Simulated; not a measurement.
**Run report: C$_{2}$H$_{10}$GaNO, molecular dynamics**

System: C$_{2}$H$_{10}$GaNO, SMILES [CH3][Ga-]([CH3])([NH3+])[OH].
Method: RKS PBE/6-31G*.

The geometry comes from this level: PBE0-D4/def2-TZVP. Figures and captions count atoms from 1; the log counts them from 0 in places.

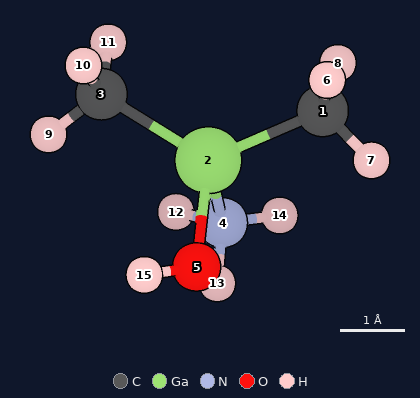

The structure as given in the input (ball-and-stick view, seen at a tilt; atoms are numbered from 1 in the order of the input). Sticks mark near contacts.

## Input
```yaml
crystal:
  periodic: [false, false, false]
  atoms:
    - {symbol: C, position_ang: [-1.953399, 0.598088, -0.022520]}
    - {symbol: Ga, position_ang: [0.008651, 0.387475, 0.094117]}
    - {symbol: C, position_ang: [1.006843, -0.160479, 1.717851]}
    - {symbol: N, position_ang: [0.360316, -1.214965, -1.309508]}
    - {symbol: O, position_ang: [0.928228, 1.497803, -1.062224]}
    - {symbol: H, position_ang: [-2.288558, 1.435425, 0.594657]}
    - {symbol: H, position_ang: [-2.260827, 0.808925, -1.050116]}
    - {symbol: H, position_ang: [-2.484711, -0.293415, 0.322221]}
    - {symbol: H, position_ang: [2.052392, -0.387148, 1.491393]}
    - {symbol: H, position_ang: [0.999940, 0.636936, 2.465739]}
    - {symbol: H, position_ang: [0.561321, -1.043126, 2.184958]}
    - {symbol: H, position_ang: [0.955876, -1.968020, -0.987687]}
    - {symbol: H, position_ang: [0.867234, -0.662100, -1.996936]}
    - {symbol: H, position_ang: [-0.463961, -1.612226, -1.743586]}
    - {symbol: H, position_ang: [1.688955, 1.926026, -0.669159]}
basis:
  gaussian: {orbitals: "6-31G*"}
hamiltonian: {xc: {name: PBE}}
md: {timestep: 0.5 fs, n_steps: 30, ensemble: nvt_langevin, temperature: 1500, initial_velocities: maxwell_boltzmann, friction: 0.01, seed: 67}
```

Machine: 4 threads of Intel Xeon @ 2.50GHz, 15 GiB of memory available, shared host.

Command:
```bash
dft run in.yaml --threads 4 --pin off --events-out ev --progress --plain --max-ram 11315MiB
```

## The program's output
```
Functional definition: PBE
  name "PBE"
  cite "Perdew, Burke & Ernzerhof, Phys. Rev. Lett. 77, 3865 (1996) doi:10.1103/PhysRevLett.77.3865"
  parent pbe
  parameter kappa = 0.804
  parameter beta = 0.06672455060314922
  exchange = pbe_x(kappa = kappa, mu = beta*pi^2/3)
  correlation = pbe_c(beta = beta)
1497 factors; their error is unknown
mean field evaluation 1: about -58108.1979 eV, gradient 1.1e2 eV
mean field evaluation 2: about -58039.3872 eV, gradient 2.0e2 eV
mean field evaluation 4: about -58130.7350 eV, gradient 8.2e0 eV
mean field evaluation 8: about -58130.8839 eV, gradient 2.4e-1 eV
mean field evaluation 16: about -58130.8252 eV, gradient 2.5e-3 eV
mean field -58130.82518722 eV, -2136.2684231420 hartree, gradient 1.3e-5 eV, S^2 0.000000; 0 other end points of the search recorded, 0 dependent functions left out
the calculation of the forces begins
reference -58130.82524535 eV, -2136.2684252780 hartree; 34, 34 occupied and 81, 81 virtual orbitals, 1497 factors
md step     0: t =     0.00 fs  T =  1400.0 K  F+E_penalty+E_count = -58130.82518722 eV  E_kin = 2.714460 eV  (28 SCF iters)
these checks for a lower state are left out or cut short: starts, cluster_reference, orbital_swaps, neighbouring_geometries, increment
1497 factors; their error is unknown
mean field -58130.80296645 eV, -2136.2676065438 hartree, gradient 6.6e-6 eV, S^2 0.000000; 0 other end points of the search recorded, 0 dependent functions left out
the calculation of the forces begins
reference -58130.80302464 eV, -2136.2676086819 hartree; 34, 34 occupied and 81, 81 virtual orbitals, 1497 factors
md step     1: t =     0.50 fs  T =  1386.1 K  F+E_penalty+E_count = -58130.80296645 eV  E_kin = 2.687478 eV  (30 SCF iters)
[... from here on the SCF iterations and repeated set-up lines of each step are left out, up to the last step ...]
md step     2: t =     1.00 fs  T =  1299.6 K  F+E_penalty+E_count = -58130.68808331 eV  E_kin = 2.519834 eV  (29 SCF iters)
md step     3: t =     1.50 fs  T =  1168.4 K  F+E_penalty+E_count = -58130.51249067 eV  E_kin = 2.265319 eV  (30 SCF iters)
md step     4: t =     2.00 fs  T =  1081.8 K  F+E_penalty+E_count = -58130.31711632 eV  E_kin = 2.097537 eV  (30 SCF iters)
md step     5: t =     2.50 fs  T =  1060.8 K  F+E_penalty+E_count = -58130.13513742 eV  E_kin = 2.056767 eV  (30 SCF iters)
md step     6: t =     3.00 fs  T =  1050.3 K  F+E_penalty+E_count = -58129.98278601 eV  E_kin = 2.036458 eV  (30 SCF iters)
md step     7: t =     3.50 fs  T =   991.5 K  F+E_penalty+E_count = -58129.87558599 eV  E_kin = 1.922366 eV  (30 SCF iters)
md step     8: t =     4.00 fs  T =   975.5 K  F+E_penalty+E_count = -58129.82002901 eV  E_kin = 1.891345 eV  (31 SCF iters)
md step     9: t =     4.50 fs  T =   968.7 K  F+E_penalty+E_count = -58129.80540146 eV  E_kin = 1.878238 eV  (31 SCF iters)
md step    10: t =     5.00 fs  T =  1005.4 K  F+E_penalty+E_count = -58129.81899760 eV  E_kin = 1.949290 eV  (30 SCF iters)
md step    11: t =     5.50 fs  T =  1046.0 K  F+E_penalty+E_count = -58129.84476088 eV  E_kin = 2.028146 eV  (30 SCF iters)
md step    12: t =     6.00 fs  T =  1014.3 K  F+E_penalty+E_count = -58129.86021660 eV  E_kin = 1.966562 eV  (30 SCF iters)
md step    13: t =     6.50 fs  T =  1052.8 K  F+E_penalty+E_count = -58129.83649967 eV  E_kin = 2.041257 eV  (31 SCF iters)
md step    14: t =     7.00 fs  T =  1046.6 K  F+E_penalty+E_count = -58129.75287726 eV  E_kin = 2.029213 eV  (30 SCF iters)
md step    15: t =     7.50 fs  T =   970.6 K  F+E_penalty+E_count = -58129.61894199 eV  E_kin = 1.881844 eV  (31 SCF iters)
md step    16: t =     8.00 fs  T =   883.5 K  F+E_penalty+E_count = -58129.47032110 eV  E_kin = 1.713006 eV  (30 SCF iters)
md step    17: t =     8.50 fs  T =   758.2 K  F+E_penalty+E_count = -58129.36117775 eV  E_kin = 1.470058 eV  (31 SCF iters)
md step    18: t =     9.00 fs  T =   776.6 K  F+E_penalty+E_count = -58129.34610367 eV  E_kin = 1.505740 eV  (29 SCF iters)
md step    19: t =     9.50 fs  T =   855.8 K  F+E_penalty+E_count = -58129.44206869 eV  E_kin = 1.659370 eV  (31 SCF iters)
md step    20: t =    10.00 fs  T =   925.5 K  F+E_penalty+E_count = -58129.60890337 eV  E_kin = 1.794536 eV  (29 SCF iters)
md step    21: t =    10.50 fs  T =   982.3 K  F+E_penalty+E_count = -58129.77024821 eV  E_kin = 1.904553 eV  (28 SCF iters)
md step    22: t =    11.00 fs  T =  1048.2 K  F+E_penalty+E_count = -58129.84775887 eV  E_kin = 2.032348 eV  (28 SCF iters)
md step    23: t =    11.50 fs  T =  1069.4 K  F+E_penalty+E_count = -58129.82940439 eV  E_kin = 2.073399 eV  (29 SCF iters)
md step    24: t =    12.00 fs  T =  1009.6 K  F+E_penalty+E_count = -58129.75539485 eV  E_kin = 1.957502 eV  (30 SCF iters)
md step    25: t =    12.50 fs  T =   931.4 K  F+E_penalty+E_count = -58129.67853784 eV  E_kin = 1.805824 eV  (31 SCF iters)
md step    26: t =    13.00 fs  T =   929.2 K  F+E_penalty+E_count = -58129.62695221 eV  E_kin = 1.801608 eV  (30 SCF iters)
md step    27: t =    13.50 fs  T =   911.8 K  F+E_penalty+E_count = -58129.60996934 eV  E_kin = 1.767855 eV  (30 SCF iters)
md step    28: t =    14.00 fs  T =   952.2 K  F+E_penalty+E_count = -58129.62029181 eV  E_kin = 1.846137 eV  (31 SCF iters)
md step    29: t =    14.50 fs  T =   946.7 K  F+E_penalty+E_count = -58129.63727605 eV  E_kin = 1.835502 eV  (31 SCF iters)
these checks for a lower state are left out or cut short: starts, cluster_reference, orbital_swaps, neighbouring_geometries, increment
1497 factors; their error is unknown
mean field -58129.65131421 eV, -2136.2252841045 hartree, gradient 1.3e-5 eV, S^2 0.000000; 0 other end points of the search recorded, 0 dependent functions left out
the calculation of the forces begins
reference -58129.65137331 eV, -2136.2252862762 hartree; 34, 34 occupied and 81, 81 virtual orbitals, 1497 factors
1497 factors; their error is unknown
mean field evaluation 256: about -58121.9329 eV, gradient 6.1e1 eV
mean field -58129.65131421 eV, -2136.2252841045 hartree, gradient 1.4e-5 eV, S^2 0.000000; 1 other end points of the search recorded, 0 dependent functions left out
the calculation of the forces begins
reference -58129.65137331 eV, -2136.2252862762 hartree; 34, 34 occupied and 81, 81 virtual orbitals, 1497 factors
md step    30: t =    15.00 fs  T =   955.8 K  F+E_penalty+E_count = -58129.65131421 eV  E_kin = 1.853204 eV  (30 SCF iters)
```

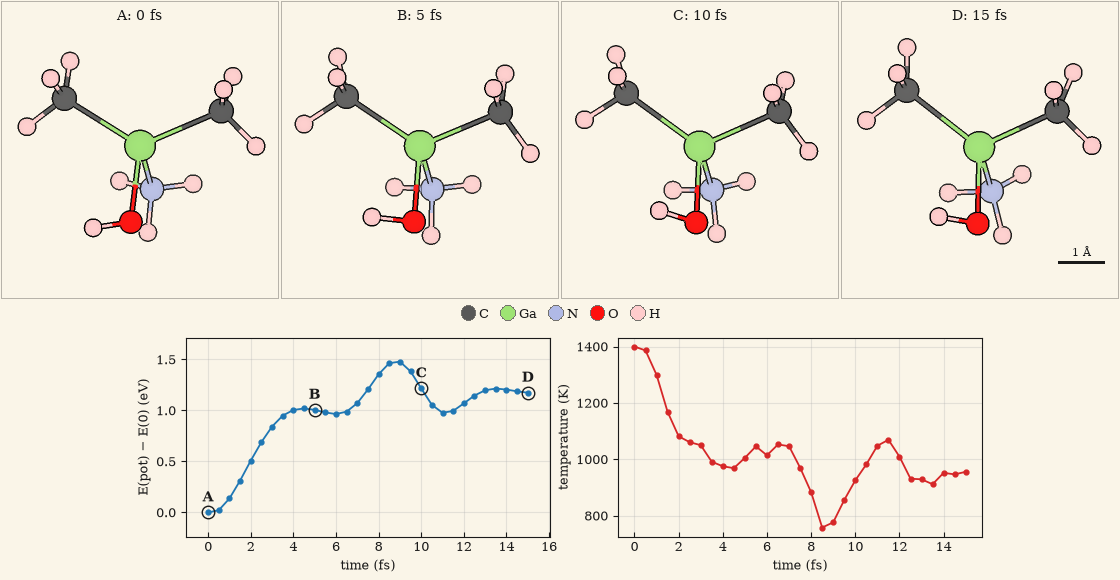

Frames of the molecular dynamics (ball-and-stick, seen at a tilt) above the curves, on which the letters mark them. The trajectory kept here has 31 frames over 15 fs. The temperature starts at 1400 K, ranges from 758 to 1400 K and averages 932 K over the second half. The potential energy ends 1.174 eV above its first value. After an unweighted best fit of the last frame on the first, the root-mean-square displacement is 0.24 Å, and H12 has moved furthest (0.44 Å).

```
Total energy: -58129.65137331 eV, -2136.2252862762 hartree
Atom 0 at    -1.877991     0.527378     0.215044 Å, force    -1.918100    -0.853369     2.408759 eV/Å
Atom 1 at     0.046395     0.359707     0.070402 Å, force    -0.851406    -0.836423     1.593862 eV/Å
Atom 2 at     1.083632    -0.172488     1.747848 Å, force     0.221892     2.436400     1.082558 eV/Å
Atom 3 at     0.342071    -1.052777    -1.349813 Å, force     1.135908    -1.471354    -0.882917 eV/Å
Atom 4 at     0.626570     1.507805    -1.234526 Å, force     2.180317     1.706617     1.346683 eV/Å
Atom 5 at    -2.099353     1.450805     0.931805 Å, force     0.086716    -1.922827    -1.032929 eV/Å
Atom 6 at    -2.312353     0.789920    -0.744777 Å, force    -0.358172     0.061577    -0.519903 eV/Å
Atom 7 at    -2.430706    -0.526456     0.613419 Å, force     1.203439     2.826651    -0.738260 eV/Å
Atom 8 at     2.161046    -0.085769     1.475311 Å, force    -0.068433    -0.856210     0.323675 eV/Å
Atom 9 at     1.016233     0.804296     2.444932 Å, force    -0.225486    -1.793755    -1.079757 eV/Å
Atom 10 at     0.796639    -1.047961     2.421435 Å, force     0.429256     0.772575    -1.062189 eV/Å
Atom 11 at     1.291361    -1.476255    -1.130075 Å, force    -1.139920     0.395229    -0.503797 eV/Å
Atom 12 at     0.444387    -0.457941    -2.220586 Å, force    -0.173468    -0.762738     0.889901 eV/Å
Atom 13 at    -0.338701    -1.837852    -1.462219 Å, force     0.451196     0.596536    -0.146108 eV/Å
Atom 14 at     1.304973     1.989678    -0.628362 Å, force    -0.973738    -0.298909    -1.679580 eV/Å
Dipole moment:     0.356061    -0.693062    -0.308476 e Å
```

## Trajectory as extended XYZ (Å, eV, eV/Å), 7 of the 31 frames kept, from step=0 to step=30
```
15
Properties=species:S:1:pos:R:3:forces:R:3 step=0 time_fs=0.0 energy=-58130.82519 temperature=1400.0
C    -1.9534    0.5981   -0.0225    0.1952  -0.0409  -0.0027
Ga    0.0087    0.3875    0.0941   -0.0884  -0.0364   0.3297
C     1.0068   -0.1605    1.7179   -0.0901   0.0521  -0.1510
N     0.3603   -1.2150   -1.3095   -0.1240   0.1868   0.2743
O     0.9282    1.4978   -1.0622   -0.5432  -0.1391  -0.8152
H    -2.2886    1.4354    0.5947   -0.0708   0.2821   0.2044
H    -2.2608    0.8089   -1.0501   -0.1003   0.0686  -0.3424
H    -2.4847   -0.2934    0.3222   -0.1691  -0.2987   0.1069
H     2.0524   -0.3871    1.4914    0.3476  -0.0905  -0.0705
H     0.9999    0.6369    2.4657   -0.0131   0.2681   0.2337
H     0.5613   -1.0431    2.1850   -0.1527  -0.2997   0.1378
H     0.9559   -1.9680   -0.9877    0.3379  -0.4016   0.1961
H     0.8672   -0.6621   -1.9969    0.2667   0.3029  -0.3435
H    -0.4640   -1.6122   -1.7436   -0.4608  -0.2082  -0.2420
H     1.6890    1.9260   -0.6692    0.6652   0.3545   0.4844
15
Properties=species:S:1:pos:R:3:forces:R:3 step=5 time_fs=2.5 energy=-58130.13514 temperature=1060.8
C    -1.9399    0.5907   -0.0013   -0.6984  -0.3455   2.2624
Ga    0.0155    0.3823    0.0935   -0.5411  -0.5891   0.4109
C     1.0100   -0.1665    1.7040   -0.2553   0.4324   1.4415
N     0.3603   -1.1846   -1.3078   -1.9949   1.7887  -3.1218
O     0.8670    1.4917   -1.0873    1.6893   1.0939   0.4420
H    -2.2016    1.4881    0.7632    0.1515  -1.7951  -1.9278
H    -2.1724    0.7806   -1.0799   -0.4843   0.0286   0.8136
H    -2.4027   -0.4247    0.4506    0.5380   2.1530  -1.1506
H     2.0579   -0.3490    1.5111    0.9338   0.1933  -0.3108
H     0.9545    0.7110    2.4351    0.1291  -0.8953  -0.5436
H     0.7276   -1.0866    2.2776   -0.4738   0.4777  -0.3704
H     1.0106   -1.8567   -1.0554    1.7678  -2.2620   1.0018
H     0.8539   -0.6304   -2.0851   -0.8490  -0.4641   1.1625
H    -0.4720   -1.6611   -1.7744    1.0951   0.5469   0.7580
H     1.6539    1.8680   -0.5759   -1.0078  -0.3635  -0.8679
15
Properties=species:S:1:pos:R:3:forces:R:3 step=10 time_fs=5.0 energy=-58129.81900 temperature=1005.4
C    -1.9280    0.5821    0.0330   -0.0524  -0.5243   1.9646
Ga    0.0244    0.3771    0.0925   -0.8747  -0.9286   0.5044
C     1.0171   -0.1686    1.7022    2.0029   0.0868   1.7414
N     0.3533   -1.1433   -1.3106    1.1815  -1.6765  -1.8521
O     0.8087    1.4920   -1.1172    2.1153   1.2872   1.0006
H    -2.1117    1.4613    0.8141   -0.2473  -1.5269  -1.8865
H    -2.1124    0.7695   -1.0678   -0.6443  -0.0108   1.2323
H    -2.3153   -0.4457    0.5061    0.1668   2.1180  -1.2375
H     2.1473   -0.3181    1.5189   -1.0422   0.6678  -0.0821
H     0.9276    0.7408    2.4147    0.2800  -1.1639  -0.6654
H     0.8722   -1.0932    2.3569   -0.7929   0.8326  -0.8186
H     1.1360   -1.8267   -1.0713   -1.2384   0.5479   0.0297
H     0.8009   -0.6294   -2.1184   -0.5995   0.0554   0.7886
H    -0.4336   -1.6921   -1.7556    0.7218   0.3862   0.6952
H     1.5626    1.8303   -0.5147   -0.9766  -0.1509  -1.4145
15
Properties=species:S:1:pos:R:3:forces:R:3 step=15 time_fs=7.5 energy=-58129.61894 temperature=970.6
C    -1.9246    0.5624    0.0830    1.8937   0.6288  -2.0799
Ga    0.0333    0.3738    0.0894   -1.2109  -1.2284   0.7038
C     1.0290   -0.1688    1.7149    3.2052  -0.0905   0.1503
N     0.3471   -1.1046   -1.3193    2.8351  -2.9776   0.8773
O     0.7588    1.4963   -1.1468    0.5321   0.5254  -0.0790
H    -2.0392    1.3539    0.7771   -0.9135   1.2749   0.6236
H    -2.1151    0.7742   -1.0082   -0.5314  -0.0359   1.1047
H    -2.2355   -0.3551    0.4683   -1.3621  -1.7943   0.5492
H     2.2020   -0.2694    1.5289   -1.7217   0.6182  -0.0972
H     0.9515    0.6881    2.3955    0.0573   0.3258   0.2780
H     0.9720   -1.0410    2.3905   -1.0963  -0.2718  -0.3932
H     1.2100   -1.7752   -1.0889   -2.1404   1.4653  -0.2416
H     0.6976   -0.6197   -2.1158    0.4760   1.3096  -1.0930
H    -0.3580   -1.7122   -1.6987   -1.0189  -0.7361  -0.0263
H     1.4131    1.8024   -0.5019    0.9958   0.9867  -0.2767
15
Properties=species:S:1:pos:R:3:forces:R:3 step=20 time_fs=10.0 energy=-58129.60890 temperature=925.5
C    -1.9146    0.5502    0.1308    2.4665   1.0738  -2.8535
Ga    0.0381    0.3691    0.0831   -1.3852  -1.4165   1.2193
C     1.0543   -0.1725    1.7305    1.6107   0.4915  -1.1104
N     0.3446   -1.0789   -1.3222    0.6998  -1.8257  -0.4521
O     0.7123    1.4950   -1.1766    0.2530   0.3794  -0.4579
H    -2.0311    1.3421    0.7791   -1.0275   2.1100   1.6351
H    -2.1507    0.7817   -0.9184   -0.5309   0.0336   0.1960
H    -2.2377   -0.3418    0.4771   -1.8649  -3.1329   1.2490
H     2.1495   -0.1953    1.5560    0.1547   0.0808  -0.4649
H     0.9915    0.6593    2.3889   -0.3323   1.4631   0.9656
H     0.9778   -0.9907    2.4153   -1.0562  -1.3675   0.1951
H     1.1928   -1.6332   -1.1144   -0.2018  -0.0020   0.1919
H     0.6151   -0.5517   -2.1414    0.0879   0.8072  -0.5614
H    -0.3543   -1.7537   -1.6448   -0.3563  -0.1456   0.2004
H     1.3095    1.8194   -0.5022    1.4824   1.4507   0.0479
15
Properties=species:S:1:pos:R:3:forces:R:3 step=25 time_fs=12.5 energy=-58129.67854 temperature=931.4
C    -1.8971    0.5405    0.1690   -0.1143  -1.0743   2.4380
Ga    0.0438    0.3636    0.0768   -1.3238  -1.2377   1.5582
C     1.0761   -0.1809    1.7397   -1.2400   1.9484   0.5342
N     0.3455   -1.0632   -1.3301   -2.5710   0.3406  -3.1607
O     0.6658    1.4982   -1.2070    1.8173   1.3809   1.1471
H    -2.0595    1.4353    0.8612   -0.3821  -1.1666  -0.5480
H    -2.2182    0.7856   -0.8141   -0.8075   0.2368  -1.1735
H    -2.3448   -0.4849    0.5596    0.3835   2.1182  -0.5404
H     2.0961   -0.1313    1.5345    2.5565  -0.4433  -0.6671
H     1.0276    0.7093    2.4260   -0.4396  -0.1643  -0.2438
H     0.9060   -1.0012    2.4339   -0.5014  -0.7083  -0.2890
H     1.1851   -1.5021   -1.1382    2.6584  -1.6298   0.6502
H     0.5367   -0.4870   -2.2232   -0.4533  -0.7368   1.5150
H    -0.3644   -1.8059   -1.5720    0.6506   0.7226   0.3457
H     1.2954    1.8934   -0.5193   -0.2332   0.4136  -1.5658
15
Properties=species:S:1:pos:R:3:forces:R:3 step=30 time_fs=15.0 energy=-58129.65131 temperature=955.8
C    -1.8780    0.5274    0.2150   -1.9181  -0.8534   2.4088
Ga    0.0464    0.3597    0.0704   -0.8514  -0.8364   1.5939
C     1.0836   -0.1725    1.7478    0.2219   2.4364   1.0826
N     0.3421   -1.0528   -1.3498    1.1359  -1.4714  -0.8829
O     0.6266    1.5078   -1.2345    2.1803   1.7066   1.3467
H    -2.0994    1.4508    0.9318    0.0867  -1.9228  -1.0329
H    -2.3124    0.7899   -0.7448   -0.3582   0.0616  -0.5199
H    -2.4307   -0.5265    0.6134    1.2034   2.8267  -0.7383
H     2.1610   -0.0858    1.4753   -0.0684  -0.8562   0.3237
H     1.0162    0.8043    2.4449   -0.2255  -1.7938  -1.0798
H     0.7966   -1.0480    2.4214    0.4293   0.7726  -1.0622
H     1.2914   -1.4763   -1.1301   -1.1399   0.3952  -0.5038
H     0.4444   -0.4579   -2.2206   -0.1735  -0.7627   0.8899
H    -0.3387   -1.8379   -1.4622    0.4512   0.5965  -0.1461
H     1.3050    1.9897   -0.6284   -0.9737  -0.2989  -1.6796
```

## Summary

| quantity | value |
| --- | --- |
| outcome | finished |
| mean temperature over the second half | 932 K |
| trajectory | 30 steps, 15 fs |
| ensemble | nvt_langevin |
| temperature in the input | 1500 K |
| time step | 0.5 fs |
| potential energy (last step) | −58129.6514 eV |
| SCF solution under orbital rotations (last step) | stable |
| largest force (length of the vector) (last step) | 3.195 eV/Å |
| dipole moment (last step) | 4.03 D |
| wall time | 46 s (CPU time 2.8 min) |
| peak memory | 0.65 GiB |

## Remarks

So short a trajectory is not equilibrated. The logged temperature at the start can lie below the typed one, since it is counted over all degrees of freedom. The temperature stays far from the 1500 K of the thermostat over the second half: the run isn't equilibrated.
